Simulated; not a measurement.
# AlPHCl (triplet): from a generated start to a stationary point

Aim: relax a generated start of AlPHCl (triplet) and see which bonds hold.

Method: UKS PBE0/def2-TZVP; program: unnamed code, Gaussian basis.

## Step 1: The starting structure

4 atoms, charge 0, spin multiplicity 3.

Atoms are counted from 1 here; the program's logs count them from 0.

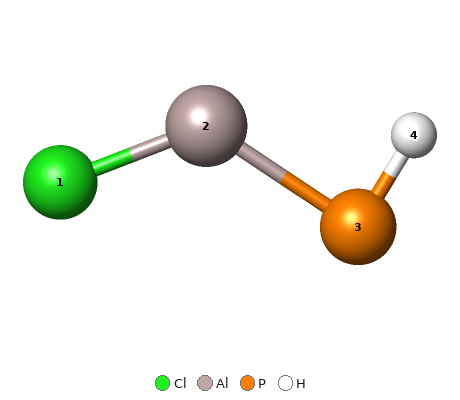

Start geometry, drawn with chlorine green, aluminium light grey, phosphorus orange, hydrogen white; atoms are numbered from 1 in the order of the file.

The start was built by rule and, where that kept it together, relaxed with GFN2-xTB. Sticks and bond lists go by distance. 

## Step 2: The run

File in.yaml:

```yaml
crystal:
  periodic: [false, false, false]
  atoms:
    - {symbol: Cl, position_ang: [-1.846187, -0.272545, -0.002430]}
    - {symbol: Al, position_ang: [-0.055750, 0.709843, 0.005097]}
    - {symbol: P, position_ang: [2.075822, -0.337158, -0.001902]}
    - {symbol: H, position_ang: [2.640093, 0.945432, 0.007476]}
basis:
  gaussian: {orbitals: def2-TZVP}
magnetization: {spin_polarized: true, initial_magnetization: 2}
hamiltonian: {xc: pbe0}
relax: {f_tol: 0.004, max_steps: 80}
```

On the command line:

```bash
$ dft run in.yaml --threads 1 --pin off --events-out ev --progress --plain --max-ram 2176MiB
```

The program printed:

```text
Functional definition: PBE0
  name "PBE0"
  cite "Adamo & Barone, J. Chem. Phys. 110, 6158 (1999) doi:10.1063/1.478522"
  cite "Perdew, Burke & Ernzerhof, Phys. Rev. Lett. 77, 3865 (1996) doi:10.1103/PhysRevLett.77.3865"
  parent pbe
  parameter a = 0.25
  parameter kappa = 0.804
  parameter beta = 0.06672455060314922
  exchange = (1 - a)*pbe_x(kappa = kappa, mu = beta*pi^2/3) + a*exact_x
  correlation = pbe_c(beta = beta)
873 factors; their error is unknown
mean field evaluation 1: about -28413.8879 eV, gradient 1.2e1 eV
mean field evaluation 2: about -28414.1832 eV, gradient 1.2e1 eV
mean field evaluation 4: about -28414.8277 eV, gradient 7.0e-1 eV
mean field evaluation 8: about -28414.8910 eV, gradient 7.4e-2 eV
mean field evaluation 16: about -28414.8910 eV, gradient 1.2e-4 eV
mean field -28414.89104235 eV, -1044.2279855015 hartree, gradient 4.8e-5 eV, S^2 2.009690; 0 other end points of the search recorded, 0 dependent functions left out
the calculation of the forces begins
reference -28414.89107031 eV, -1044.2279865290 hartree; 24, 22 occupied and 93, 95 virtual orbitals, 873 factors
relax step   1: F+E_penalty+E_count = -28414.89104235 eV  Δ(F+E_penalty+E_count) = +0.000e0 eV  max|allowed force component| = 1.067e0 eV/Å  Δτ_max = 0.0000 Å  (32 SCF iters, accepted)
these checks for a lower state are left out or cut short: starts, cluster_reference, orbital_swaps, neighbouring_geometries, increment
873 factors; their error is unknown
mean field -28414.96936527 eV, -1044.2308638157 hartree, gradient 1.1e-5 eV, S^2 2.010137; 0 other end points of the search recorded, 0 dependent functions left out
the calculation of the forces begins
reference -28414.96939329 eV, -1044.2308648455 hartree; 24, 22 occupied and 93, 95 virtual orbitals, 873 factors
relax step   2: F+E_penalty+E_count = -28414.96936527 eV  Δ(F+E_penalty+E_count) = -7.832e-2 eV  max|allowed force component| = 1.946e-1 eV/Å  Δτ_max = 0.0959 Å  (33 SCF iters, accepted)
these checks for a lower state are left out or cut short: starts, cluster_reference, orbital_swaps, neighbouring_geometries, increment
873 factors; their error is unknown
mean field evaluation 32: about -28414.9707 eV, gradient 3.0e-4 eV
mean field -28414.97072883 eV, -1044.2309139258 hartree, gradient 9.0e-6 eV, S^2 2.010392; 0 other end points of the search recorded, 0 dependent functions left out
the calculation of the forces begins
reference -28414.97075706 eV, -1044.2309149630 hartree; 24, 22 occupied and 93, 95 virtual orbitals, 873 factors
relax step   3: F+E_penalty+E_count = -28414.97072883 eV  Δ(F+E_penalty+E_count) = -1.364e-3 eV  max|allowed force component| = 2.543e-1 eV/Å  Δτ_max = 0.1183 Å  (35 SCF iters, accepted)
these checks for a lower state are left out or cut short: starts, cluster_reference, orbital_swaps, neighbouring_geometries, increment
873 factors; their error is unknown
mean field -28414.97484962 eV, -1044.2310653617 hartree, gradient 8.3e-5 eV, S^2 2.011000; 0 other end points of the search recorded, 0 dependent functions left out
the calculation of the forces begins
reference -28414.97487770 eV, -1044.2310663937 hartree; 24, 22 occupied and 93, 95 virtual orbitals, 873 factors
relax step   4: F+E_penalty+E_count = -28414.97484962 eV  Δ(F+E_penalty+E_count) = -4.121e-3 eV  max|allowed force component| = 2.269e-1 eV/Å  Δτ_max = 0.0566 Å  (33 SCF iters, accepted)
these checks for a lower state are left out or cut short: starts, cluster_reference, orbital_swaps, neighbouring_geometries, increment
873 factors; their error is unknown
mean field -28414.97921281 eV, -1044.2312257059 hartree, gradient 8.2e-5 eV, S^2 2.010389; 0 other end points of the search recorded, 0 dependent functions left out
the calculation of the forces begins
reference -28414.97924092 eV, -1044.2312267390 hartree; 24, 22 occupied and 93, 95 virtual orbitals, 873 factors
relax step   5: F+E_penalty+E_count = -28414.97921281 eV  Δ(F+E_penalty+E_count) = -4.363e-3 eV  max|allowed force component| = 3.513e-2 eV/Å  Δτ_max = 0.0150 Å  (32 SCF iters, accepted)
these checks for a lower state are left out or cut short: starts, cluster_reference, orbital_swaps, neighbouring_geometries, increment
873 factors; their error is unknown
mean field -28414.97941854 eV, -1044.2312332666 hartree, gradient 8.9e-6 eV, S^2 2.010283; 0 other end points of the search recorded, 0 dependent functions left out
the calculation of the forces begins
reference -28414.97944664 eV, -1044.2312342992 hartree; 24, 22 occupied and 93, 95 virtual orbitals, 873 factors
relax step   6: F+E_penalty+E_count = -28414.97941854 eV  Δ(F+E_penalty+E_count) = -2.057e-4 eV  max|allowed force component| = 1.097e-2 eV/Å  Δτ_max = 0.0066 Å  (31 SCF iters, accepted)
these checks for a lower state are left out or cut short: starts, cluster_reference, orbital_swaps, neighbouring_geometries, increment
873 factors; their error is unknown
mean field -28414.97942636 eV, -1044.2312335538 hartree, gradient 4.0e-5 eV, S^2 2.010284; 0 other end points of the search recorded, 0 dependent functions left out
the calculation of the forces begins
reference -28414.97945445 eV, -1044.2312345863 hartree; 24, 22 occupied and 93, 95 virtual orbitals, 873 factors
relax step   7: F+E_penalty+E_count = -28414.97942636 eV  Δ(F+E_penalty+E_count) = -7.815e-6 eV  max|allowed force component| = 7.454e-4 eV/Å  Δτ_max = 0.0014 Å  (25 SCF iters, accepted)
873 factors; their error is unknown
mean field evaluation 64: about -28414.8940 eV, gradient 1.9e0 eV
mean field -28414.97942636 eV, -1044.2312335538 hartree, gradient 4.0e-5 eV, S^2 2.010284; 1 other end points of the search recorded, 0 dependent functions left out
the calculation of the forces begins
reference -28414.97945445 eV, -1044.2312345863 hartree; 24, 22 occupied and 93, 95 virtual orbitals, 873 factors
Total energy: -28414.97945445 eV, -1044.2312345863 hartree
Atom 0 at    -1.804037    -0.381325    -0.003203 Å, force     0.000295     0.000067     0.000001 eV/Å
Atom 1 at    -0.083196     0.857601     0.006154 Å, force    -0.000220     0.000006    -0.000000 eV/Å
Atom 2 at     1.976932    -0.322681    -0.001823 Å, force    -0.000500    -0.000745    -0.000005 eV/Å
Atom 3 at     2.724279     0.891977     0.007112 Å, force     0.000426     0.000672     0.000005 eV/Å
Dipole moment:     0.255990     0.296385     0.002199 e Å
```

Run time: 36 s. Hardware: 1 thread of Arm Neoverse V2, shared host; peak memory 0.27 GiB.

Energy and force along the way:

| step | energy from step 1 (eV) | largest force component (eV/Å) |
| --- | --- | --- |
| 1 | 0.0000 | 1.0666 |
| 2 | -0.0783 | 0.1946 |
| 3 | -0.0797 | 0.2543 |
| 4 | -0.0838 | 0.2269 |
| 5 | -0.0882 | 0.0351 |
| 6 | -0.0884 | 0.0110 |
| 7 | -0.0884 | 0.0007 |

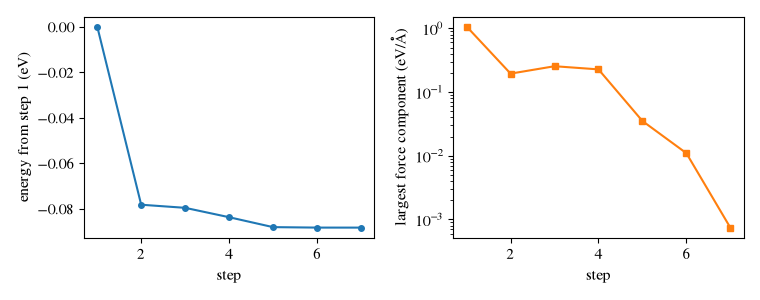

Energy and force, step by step.

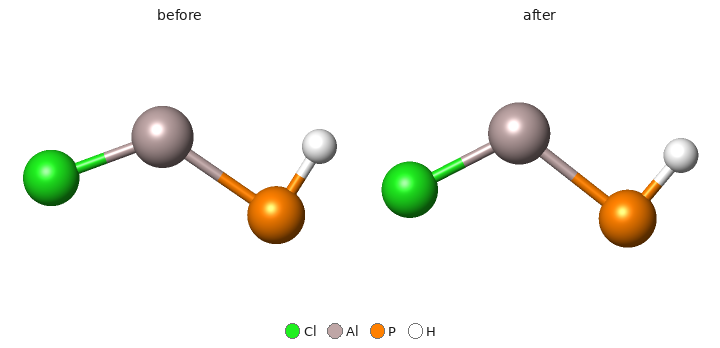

Before and after, at one scale.

Bond lengths before and after, largest changes first:

```csv
bond,before (Å),after (Å),change (Å)
Cl1–Al2,2.042,2.120,+0.078
P3–H4,1.401,1.426,+0.025
Al2–P3,2.375,2.374,-0.001
```

Mulliken charges at the end point, from the report:

```csv
atom,value (e)
Cl1,-0.26
Al2,0.35
P3,-0.18
H4,0.09
```

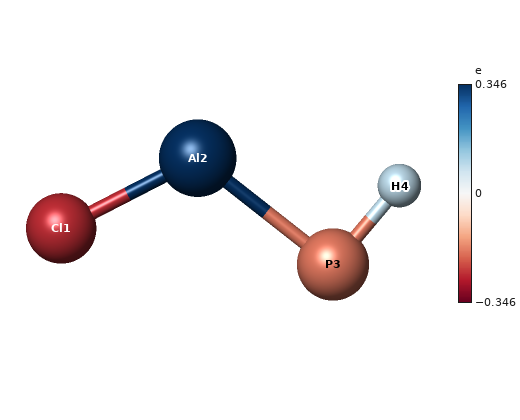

Mulliken charges at the end point, from the report, as colours on the atoms.

At the end: Bond lengths: Cl1–Al2 2.120 Å, Al2–P3 2.374 Å, P3–H4 1.426 Å. Angles: Cl1–Al2–P3 114.4°, Al2–P3–H4 91.8°.

## Step 3: Summary of results

```
                  quantity           value
                     steps               7
             energy gained        0.088 eV
shift from the start (rms)         0.118 Å
              total energy  -28414.9795 eV
             dipole moment          1.88 D
                      ⟨S²⟩           2.010
```

The bonds of the start are those of the end. Cl1–Al2 went from 2.042 to 2.120 Å. No vibrations were run, so this is a stationary point, not a proven minimum, and this spin need not be the ground state's.
